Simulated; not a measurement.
## Phonons of BiSe (Fm-3m) against volume

Does BiSe (Fm-3m) expand much on heating, by its phonons?

Method: DFT PBEsol, scalar-relativistic, plane waves, PAW; PAW set soft_1.

**1. The structure**

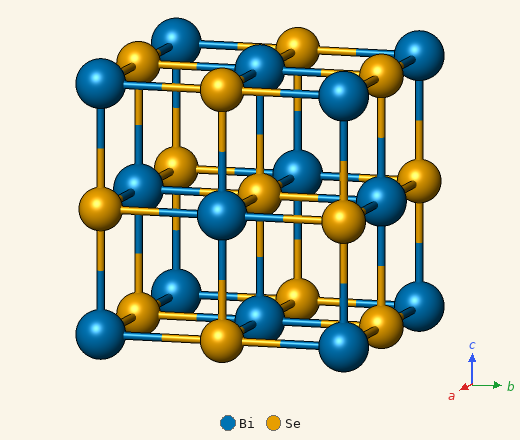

Start, viewed slightly off an axis; bismuth blue, selenium orange. This picture shows the conventional cell, with its axes. Some periodic images of atoms are drawn too.

**2. The dispersion**

The cell comes from relaxations at this level that are not shown. Stability and thermal properties need the whole zone. Linear response on a 4×4×4 q mesh gives force constants as far as a supercell of that size would.

Input file input.yaml:

```yaml
crystal:
  lattice:
    - [0.0, 3.0302887857, 3.0302887857]
    - [3.0302887857, 0.0, 3.0302887857]
    - [3.0302887857, 3.0302887857, 0.0]
  atoms:
    - { symbol: Bi, position: [0.0, 0.0, 0.0] }
    - { symbol: Se, position: [0.5, 0.5, 0.5] }
kpoints:
  mp_grid: { grid: [12, 12, 12] }
hamiltonian:
  xc: pbesol
  pseudopotentials: { kind: paw, paw: { folder: soft_1 }, xc_functional: pbe }
scf:
  occupations: { method: methfessel_paxton, width: 0.2 }
output:
  eigenvalues: true
phonons:
  method: dfpt
  qmesh: [4, 4, 4]
  temperatures: { t_max: 1000, t_step: 50 }
  qpath:
    path:
      - [[0.0, 0.0, 0.0], [0.5, 0.0, 0.5], [0.625, 0.25, 0.625]]
      - [[0.375, 0.375, 0.75], [0.0, 0.0, 0.0], [0.5, 0.5, 0.5], [0.5, 0.25, 0.75], [0.5, 0.0, 0.5]]
    npoints: 10
```

The run is started by

```bash
$ dft run input.yaml --threads 4 --pin off --max-ram 10240MiB --backend cpu --events-out ev --progress --plain --runs-dir out
```

Numbers of over 12 decimals in the logs are rounded to 6 here.

Output:

```text
Engine: dft, aarch64-unknown-linux-gnu
Pseudopotentials: kind: paw
Pseudopotential: Bi, paw, valence charge 15, recommended cutoff 420 eV (normal), soft_1/Bi.paw
Pseudopotential: Se, paw, valence charge 16, recommended cutoff 420 eV (normal), soft_1/Se.paw
Functional definition: PBEsol
  exchange = pbesol_x
  correlation = pbesol_c
Crystal: 2 atoms, lattice volume = 55.652 Å³
Basis set: ecut = 420 eV, 1067 PW (Γ), exchange–correlation on 60×60×60 points (8 copies of the dense FFT grid, shifted against one another)
Bands: 20, of which v1, the nominal top of the filled ones, is band 16 counted from 1 (15 counted from 0)
Symmetry: 48 space group operations
k-points: 72 of 1728
Non-local potential: Bi, projectors of the file, l = 0: 2, l = 1: 2, l = 2: 2, l = 3: 1
Non-local potential: Se, projectors of the file, l = 0: 2, l = 1: 2, l = 2: 3, l = 3: 1
PAW form: soft (Blöchl's): semilocal exchange-correlation on the pseudo side does not see the compensation charge
PAW frozen core: Bi, regenerated for the run's functional, and the local potential with it (the file was generated under x = pbe(κ = 0.804, μ = 0.219515), c = pbe(β = 0.066725))
PAW frozen core: Se, regenerated for the run's functional, and the local potential with it (the file was generated under x = pbe(κ = 0.804, μ = 0.219515), c = pbe(β = 0.066725))
PAW one-centre angular grid: Bi, 590 points (default); XC on 64 Gauss nodes
PAW one-centre angular grid: Se, 590 points (default); XC on 64 Gauss nodes
Initial density: superposition of atomic densities (chi_scale 0.1, normalization cell, long waves kept (reshape's long-wave potential 0.00 eV rms))
Initial wavefunctions: pseudopotential atomic-orbital guess
Functional: x = pbesol(κ = 0.804, μ = 0.123457), c = pbesol(β = 0.046)
SCF iter   1: F=—  HF=-17669.204036 eV  |F-HF|=—  |Δ(HF+E_count)|=         —  Δρ=2.42e-2  dr2=4.57e-1  ethr=3.10e-3  ⟨swp⟩=5.7  Hψ=6682  notcnv=0
preconditioner: auto → Kerker (q_TF=auto, 2.475 Å⁻¹)  [metal: Δε(μ)=0.026 eV  Ē_g=10.418 eV  σ=0.200 eV  W_gap=0.11  n_scr=14 (ndim 8)  ℏωp=16.5 eV  f_vac=0.000  D(μ)=1.15/eV (n_scr^D=8)]
SCF iter   2: F=—  HF=-17669.082461 eV  |F-HF|=—  |Δ(HF+E_count)|=   1.22e-1  S|Δr|=    0.00e0  Δρ=1.28e-2  dr2=9.74e-2  ethr=1.48e-3  ⟨swp⟩=2.0  Hψ=2286  notcnv=0  defer=24
SCF iter   3: F=—  HF=-17669.048693 eV  |F-HF|=—  |Δ(HF+E_count)|=   3.38e-2  S|Δr|=    0.00e0  Δρ=3.55e-3  dr2=4.95e-3  ethr=3.14e-4  ⟨swp⟩=2.1  Hψ=2836  notcnv=0  defer=24
SCF iter   4: F=—  HF=-17669.047193 eV  |F-HF|=—  |Δ(HF+E_count)|=   1.50e-3  S|Δr|=    0.00e0  Δρ=1.22e-3  dr2=1.04e-3  ethr=1.60e-5  ⟨swp⟩=2.0  Hψ=2654  notcnv=0  defer=24
SCF iter   5: F=—  HF=-17669.047165 eV  |F-HF|=—  |Δ(HF+E_count)|=   2.80e-5  S|Δr|=    0.00e0  Δρ=3.60e-4  dr2=9.65e-5  ethr=3.34e-6  ⟨swp⟩=2.6  Hψ=2451  notcnv=0  defer=24
SCF iter   6: F=—  HF=-17669.047174 eV  |F-HF|=—  |Δ(HF+E_count)|=   8.45e-6  S|Δr|=    0.00e0  Δρ=1.19e-4  dr2=1.28e-5  ethr=3.11e-7  ⟨swp⟩=2.1  Hψ=2539  notcnv=0  defer=24
SCF iter   7: F=—  HF=-17669.047179 eV  |F-HF|=—  |Δ(HF+E_count)|=   5.33e-6  S|Δr|=    0.00e0  Δρ=3.04e-5  dr2=6.34e-7  ethr=4.13e-8  ⟨swp⟩=2.7  Hψ=2358  notcnv=0  defer=24
SCF iter   8: F=—  HF=-17669.047173 eV  |F-HF|=—  |Δ(HF+E_count)|=   5.90e-6  S|Δr|=    0.00e0  Δρ=3.95e-6  dr2=1.14e-8  ethr=2.04e-9  ⟨swp⟩=2.0  Hψ=1796  notcnv=0  defer=24
SCF iter   9: F=—  HF=-17669.047173 eV  |F-HF|=—  |Δ(HF+E_count)|=  1.13e-10  S|Δr|=    0.00e0  Δρ=5.88e-7  dr2=1.54e-10  ethr=3.68e-11  ⟨swp⟩=2.0  Hψ=2557  notcnv=0  defer=24
SCF iter  10: F=-17669.047173 eV  HF=-17669.047173 eV  |F-HF|=7.28e-12  |Δ(HF+E_count)|=  6.91e-11  S|Δr|=    0.00e0  Δρ=7.57e-8  dr2=2.36e-12  ethr=1.00e-12  ⟨swp⟩=5.9  Hψ=7590  notcnv=0
SCF 1 converged in 10 iterations: F = -17669.047173 eV  dr2 = 2.36e-12
  greatest PAW one-centre occupation: 1.000 electrons in one spin orbital (limit 2), on the Se atom at site 1 (counted from 0), in its partial waves of l = 2
phonons: the bands overlap, so this run is a metal and interpolates without the dipole-dipole term. If the crystal is really an insulator or semiconductor, its LO-TO splitting is missing
NSCF: frozen V_eff on 72 k-points
WARN: eigensolver did not converge in 11 slots of this pass, the one above among them; of largest residual over every band (k=40): 1 band(s) unlocked (lowest unlocked band 19, counted from 0; max residual 2.79e-3 eV among the unlocked bands, 2.79e-3 eV over every band); of lowest unlocked band (k=27): band 19
NSCF: frozen V_eff on 163 k-points
DFPT response loops at q = (0, 0, 0) (fractional): preconditioner auto → Kerker (q_TF=auto, 2.475 Å⁻¹) (partly filled bands, converged f_vac=0.003); β = 1.00, the filter's whole step (`scf.mixing.beta` (0.50) is not read by the response loops under this deck's `scf.mixing.preconditioner`; to damp them name `kerker` or `kerker_dos`, under which they read `scf.mixing.beta`, and type it under 1.00, their step now; both keys bind the ground state too); Broyden in place of MSR1
NSCF: frozen V_eff on 1872 k-points
DFPT response loops at q = (0, 0, 0.25) (fractional): mixed as the last ones told, above
NSCF: frozen V_eff on 952 k-points
DFPT response loops at q = (0, 0, -0.5) (fractional): mixed as the last ones told, above
NSCF: frozen V_eff on 1020 k-points
DFPT response loops at q = (0, 0.25, 0.25) (fractional): mixed as the last ones told, above
NSCF: frozen V_eff on 3456 k-points
DFPT response loops at q = (0, 0.25, -0.5) (fractional): mixed as the last ones told, above
NSCF: frozen V_eff on 1872 k-points
DFPT response loops at q = (0, 0.25, -0.25) (fractional): mixed as the last ones told, above
NSCF: frozen V_eff on 560 k-points
DFPT response loops at q = (0, -0.5, -0.5) (fractional): mixed as the last ones told, above
NSCF: frozen V_eff on 1020 k-points
DFPT response loops at q = (0.25, -0.5, -0.25) (fractional): mixed as the last ones told, above
SCF converged after 10 iterations
Stability not checked: this state was not tested for a lower state beside it, because cold or Methfessel-Paxton smearing, or corrected tetrahedra, fill the levels in a way that the test cannot read (fill_not_monotonic; see scf.lower_state_search)
Free energy (F): -17669.047173 eV
Harris-Foulkes:  -17669.047173 eV  (|F-HF|=7.28e-12)
Internal energy: -17669.048600 eV  (E = F + TS)
E sigma→0 (E₀):  -17669.047530 eV
Entropy (-TS):   0.001427 eV (0.713 meV/atom)
Fermi energy:    10.389057 eV
--- Per-component energies (eV) ---
  E_band       = -467.083131
  E_kinetic    = 362.934736
  E_local      = -3857.159228  (includes V_loc(G=0)·N_el)
  E_nonlocal   = 58.510143
  E_hartree    = 1836.834920
  E_xc         = -235.385093
  E_vxc        = -221.640835  (∫ρ·V_xc dr)
  E_paw        = -12594.618942  (= ΣΔE_a)
  E_vpaw       = -483.397628  (= ΣTr[D̂ρ^β])
  E_aug_tail   = -0.000101  (compensation charges beyond the density's cutoff)
  E_ewald      = -3241.263282
  E_core_change = 1.098246  (= ΣΔE_core)
  E_smearing   = 0.001427  (= −TS)
  E_closure    = -0.000000  (closes the sum)
  Σ components = -17669.047173   (vs F -17669.047173, Δ=0.00e0)
--- Band table (eV; the first three rows and the last of 72) ---
  k-point 0: bands = [... 12 lower, 7.3056, 7.3056, 7.3056, 13.0267, 13.0267, 13.0267, 15.6152, 15.6152]
  k-point 1: bands = [... 12 lower, 7.3251, 7.3251, 7.3886, 12.5721, 12.7300, 12.7300, 15.4751, 15.7667]
  k-point 2: bands = [... 12 lower, 7.3853, 7.3853, 7.5980, 11.6770, 12.0656, 12.0656, 15.3828, 16.1858]
  k-point 71: bands = [... 12 lower, 4.7424, 4.7424, 8.3262, 10.2556, 14.0367, 14.0367, 16.4399, 16.4399]
--- Phonons (Γ-DFPT): 2 representative perturbations + reference (Σ response iterations 6) ---
  ASR residual: 4.951e-5 → 0.000e0 eV/Å²; symmetrization residual: 1.410e-5 eV/Å²
  ASR residual per site (eV/Å²): 3.60e-5 4.95e-5
  Γ frequencies (cm⁻¹): 0.00 0.00 0.00 107.48 107.48 107.48
--- Phonons (arbitrary-q DFPT): 8 irreducible q on the 4×4×4 mesh ---
  q = [0.0000, 0.0000, 0.0000] (star 1, of the zone-centre solve; hermiticity 1.16e-5, symmetrization 6.93e-12): -0.00 -0.00 0.00 107.48 107.48 107.48
  q = [0.0000, 0.0000, 0.2500] (star 8, 2 solved perturbations on 936 of 1728 k-point pairs; hermiticity 1.78e-5, symmetrization 1.40e-11): 44.27 44.27 58.27 84.93 84.93 106.30
  q = [0.0000, 0.0000, -0.5000] (star 4, 2 solved perturbations on 476 of 1728 k-point pairs; hermiticity 3.33e-13, symmetrization 4.32e-12): 64.28 64.28 93.03 116.37 116.37 133.69
  q = [0.0000, 0.2500, 0.2500] (star 6, 4 solved perturbations in 1608 linear systems a pass and spin channel, the states on 510 of 1728 k-point pairs; hermiticity 1.10e-5, symmetrization 6.81e-13): -15.99 -15.99 77.44 86.27 86.27 123.97
  q = [0.0000, 0.2500, -0.5000] (star 24, 4 solved perturbations in 5328 linear systems a pass and spin channel, the states on 1728 of 1728 k-point pairs; hermiticity 2.05e-5, symmetrization 4.08e-12): 51.20 55.57 67.72 89.98 93.15 103.01
  q = [0.0000, 0.2500, -0.2500] (star 12, 4 solved perturbations in 2892 linear systems a pass and spin channel, the states on 936 of 1728 k-point pairs; hermiticity 9.24e-6, symmetrization 3.76e-13): -35.16 65.06 68.72 86.25 115.21 127.92
  q = [0.0000, -0.5000, -0.5000] (star 3, 4 solved perturbations in 886 linear systems a pass and spin channel, the states on 280 of 1728 k-point pairs; hermiticity 1.42e-5, symmetrization 2.39e-12): -43.63 -43.63 28.39 65.41 65.41 74.06
  q = [0.2500, -0.5000, -0.2500] (star 6, 4 solved perturbations in 1544 linear systems a pass and spin channel, the states on 510 of 1728 k-point pairs; hermiticity 4.53e-6, symmetrization 2.92e-12): -14.95 -14.95 70.04 70.04 77.29 118.76
  sum rule: each row above includes the acoustic sum rule's correction from the zone centre's row sums; it moved no ω² by more than (0.41 cm⁻¹)²
  mesh force constants: q→R imaginary residual 2.26e-18; ASR residual 4.951e-5 → 0.000e0 eV/Å²; symmetrization residual 4.441e-15 eV/Å²
  interpolated dispersion: 62 rows × 6 modes
  density of states and harmonic sums: on the 20×20×20 q-mesh, interpolated from the force constants of a 4×4×4 supercell (no non-analytic term)
  largest difference from the sums on the solved wave vectors: F 9.34e-2 eV, S 1.16e-4 and C_V 2.42e-5 eV/K
  zero-point energy: 0.026807 eV/cell   skipped modes (ω ≤ 0): 139, of them read as no rigid motion or as one in doubt: 136 (4.373e-1 modes/cell left out, lowest -43.63 cm⁻¹)   left out of the sums: 7.29e-2 of the cell's modes: C_V's classical limit lies that fraction below 3 k_B per atom; for a crystal, a wire or a layer, F and S can be off by more, and a phonons.interpolated_qmesh denser along its periods is the remedy for the sampling
```

Elapsed: 5.8 min, on 4 threads of Arm Neoverse V2, shared host; peak memory 4.2 GiB.

Numbers from this step:

```
volume per atom                                         : 27.83 Å³
gap on the k-mesh                                       : 0 eV
sum-rule residual before enforcement                    : 4.95e-5 eV/Å²
lowest frequency on the path                            : -43.63 cm⁻¹
point group                                             : m-3m
highest frequency on the path or at a solved wavevector : 133.7 cm⁻¹
highest optical mode at the zone centre (no LO-TO term) : 107.5 cm⁻¹
lowest optical zone-centre mode                         : 107.5 cm⁻¹
lowest mode on the q mesh (acoustic modes at Γ apart)   : -43.63 cm⁻¹
```

Frequencies (cm⁻¹) solved at each irreducible wavevector; negative means imaginary. Frequencies by wavevector, by row:

```csv
q in reciprocal lattice units,star,mode 1,mode 2,mode 3,mode 4,mode 5,mode 6
0 0 0,1,0,0,0,107.5,107.5,107.5
0 0 0.25,8,44.3,44.3,58.3,84.9,84.9,106.3
0 0 -0.5,4,64.3,64.3,93,116.4,116.4,133.7
0 0.25 0.25,6,-16,-16,77.4,86.3,86.3,124
0 0.25 -0.5,24,51.2,55.6,67.7,90,93.2,103
0 0.25 -0.25,12,-35.2,65.1,68.7,86.2,115.2,127.9
0 -0.5 -0.5,3,-43.6,-43.6,28.4,65.4,65.4,74.1
0.25 -0.5 -0.25,6,-14.9,-14.9,70,70,77.3,118.8
```

Symmetry leaves 8 wavevectors to solve. The lowest mode among them, the acoustic zeros apart, lies at q = (0, -0.5, -0.5) and is imaginary, 43.6i cm⁻¹, so the energy falls along it.

**3. Relaxing at another volume, volume ratio 0.97**

The volume is scaled by 0.97 and held; symmetry leaves nothing to relax, so this is a single point. The modes can then be followed against volume.

input.yaml, the sections that differ from step 2:

```yaml
crystal:
  lattice:
    - [0.0, 2.9996777152, 2.9996777152]
    - [2.9996777152, 0.0, 2.9996777152]
    - [2.9996777152, 2.9996777152, 0.0]
  atoms:
    - { symbol: Bi, position: [0.0, 0.0, 0.0] }
    - { symbol: Se, position: [0.5, 0.5, 0.5] }
output:
  forces: true
  stress: true
  eigenvalues: true
# kpoints, hamiltonian, scf: as in step 2
# phonons: removed
```

Output:

```text
[...]
Crystal: 2 atoms, lattice volume = 53.983 Å³
Basis set: ecut = 420 eV, 1067 PW (Γ), exchange–correlation on 60×60×60 points (8 copies of the dense FFT grid, shifted against one another)
Bands: 20, of which v1, the nominal top of the filled ones, is band 16 counted from 1 (15 counted from 0)
Symmetry: 48 space group operations
[...]
k-points: 72 of 1728
[...]
--- Band table (eV; the first three rows and the last of 72) ---
  k-point 0: bands = [... 12 lower, 7.6972, 7.6972, 7.6972, 13.6151, 13.6151, 13.6151, 16.0637, 16.0637]
  k-point 1: bands = [... 12 lower, 7.7173, 7.7173, 7.7936, 13.1418, 13.2992, 13.2992, 15.9218, 16.2203]
  k-point 2: bands = [... 12 lower, 7.7793, 7.7793, 8.0321, 12.2188, 12.6005, 12.6005, 15.8340, 16.6494]
  k-point 71: bands = [... 12 lower, 5.0326, 5.0326, 8.7858, 10.7551, 14.6083, 14.6083, 17.0024, 17.0024]
[key lines of the parts left out:]
SCF converged after 8 iterations
Free energy (F): -17669.036678 eV
Fermi energy:    10.880032 eV
P = ⅓ Tr σ = 2.0707 GPa (20.707 kbar)
```

Run time: 1.1 s. Hardware: 4 threads; peak memory 0.39 GiB.

Numbers from this step:

- pressure: 2.071 GPa
- volume per atom: 26.99 Å³

The run ends at a pressure of 2.07 GPa.

**4. Phonons at the other volume, volume ratio 0.97**

The phonons are repeated at this volume on the same k and q meshes.

input.yaml, as its differences from that of step 3:

```diff
@@ -16,4 +16,11 @@
 output:
-  forces: true
-  stress: true
   eigenvalues: true
+phonons:
+  method: dfpt
+  qmesh: [4, 4, 4]
+  temperatures: { t_max: 1000, t_step: 50 }
+  qpath:
+    path:
+      - [[0.0, 0.0, 0.0], [0.5, 0.0, 0.5], [0.625, 0.25, 0.625]]
+      - [[0.375, 0.375, 0.75], [0.0, 0.0, 0.0], [0.5, 0.5, 0.5], [0.5, 0.25, 0.75], [0.5, 0.0, 0.5]]
+    npoints: 10
```

Output:

```text
[...]
Crystal: 2 atoms, lattice volume = 53.983 Å³
Basis set: ecut = 420 eV, 1067 PW (Γ), exchange–correlation on 60×60×60 points (8 copies of the dense FFT grid, shifted against one another)
Bands: 20, of which v1, the nominal top of the filled ones, is band 16 counted from 1 (15 counted from 0)
Symmetry: 48 space group operations
k-points: 72 of 1728
[...]
SCF iter   1: F=—  HF=-17669.194749 eV  |F-HF|=—  |Δ(HF+E_count)|=         —  Δρ=2.45e-2  dr2=4.51e-1  ethr=3.10e-3  ⟨swp⟩=5.7  Hψ=6690  notcnv=0
[...]
SCF iter  10: F=-17669.036678 eV  HF=-17669.036678 eV  |F-HF|=3.64e-12  |Δ(HF+E_count)|=  7.64e-11  S|Δr|=    0.00e0  Δρ=6.54e-8  dr2=1.45e-12  ethr=1.00e-12  ⟨swp⟩=7.8  Hψ=7061  notcnv=0
SCF 1 converged in 10 iterations: F = -17669.036678 eV  dr2 = 1.45e-12
[...]
NSCF: frozen V_eff on 72 k-points
[...]
SCF converged after 10 iterations
[...]
Free energy (F): -17669.036678 eV
[...]
Internal energy: -17669.037580 eV  (E = F + TS)
E sigma→0 (E₀):  -17669.036903 eV
Entropy (-TS):   0.000902 eV (0.451 meV/atom)
Fermi energy:    10.880051 eV
[...]
--- Band table (eV; the first three rows and the last of 72) ---
  k-point 0: bands = [... 12 lower, 7.6972, 7.6972, 7.6972, 13.6151, 13.6151, 13.6151, 16.0637, 16.0637]
  k-point 1: bands = [... 12 lower, 7.7173, 7.7173, 7.7935, 13.1418, 13.2992, 13.2992, 15.9218, 16.2203]
  k-point 2: bands = [... 12 lower, 7.7793, 7.7793, 8.0321, 12.2188, 12.6005, 12.6005, 15.8341, 16.6494]
  k-point 71: bands = [... 12 lower, 5.0326, 5.0326, 8.7858, 10.7551, 14.6083, 14.6083, 17.0024, 17.0024]
[...]
ASR residual: 5.671e-5 → 0.000e0 eV/Å²; symmetrization residual: 1.772e-5 eV/Å²
  ASR residual per site (eV/Å²): 3.70e-5 5.67e-5
  Γ frequencies (cm⁻¹): 0.00 0.00 0.00 118.84 118.84 118.84
--- Phonons (arbitrary-q DFPT): 8 irreducible q on the 4×4×4 mesh ---
[...]
interpolated dispersion: 62 rows × 6 modes
[...]
```

Elapsed: 5.7 min, on 4 threads; peak memory 4.1 GiB.

Numbers from this step:

* sum-rule residual before enforcement: 5.67e-5 eV/Å²
* lowest frequency on the path: -40.14 cm⁻¹
* highest frequency on the path or at a solved wavevector: 141 cm⁻¹
* highest optical mode at the zone centre (no LO-TO term): 118.8 cm⁻¹
* lowest optical zone-centre mode: 118.8 cm⁻¹
* lowest mode on the q mesh (acoustic modes at Γ apart): -40.14 cm⁻¹

Frequencies (cm⁻¹) solved at each irreducible wavevector; negative means imaginary. Frequencies by wavevector, by row:

```csv
q in reciprocal lattice units,star,mode 1,mode 2,mode 3,mode 4,mode 5,mode 6
0 0 0,1,0,0,0,118.8,118.8,118.8
0 0 0.25,8,46.9,46.9,60.7,95.7,95.7,116.7
0 0 -0.5,4,68.7,68.7,97.1,123.7,123.7,141
0 0.25 0.25,6,-19.2,-19.2,82.3,98.9,98.9,130.9
0 0.25 -0.5,24,53.4,57.9,68.5,100.6,104,112.9
0 0.25 -0.25,12,-35.4,69.8,81.8,90.7,122.4,135.1
0 -0.5 -0.5,3,-40.1,-40.1,29.3,78.3,78.3,87.1
0.25 -0.5 -0.25,6,-9.9,-9.9,81.8,84.1,84.1,126.1
```

The highest optical mode at the zone centre (no LO-TO term) is 118.8 cm⁻¹, +11.4 cm⁻¹ against the base run.

(Continued in part 2 of 2.)

[Logs are printed without paths, hosts, clocks, repeated set-up lines and the standing remarks that a program may print on its own settings, such as how far it seeks lower states.]

[Hosts, paths, dates, database ids (printed as entryN), source tags and the programs' standing remarks are cut or masked in the printed files.]
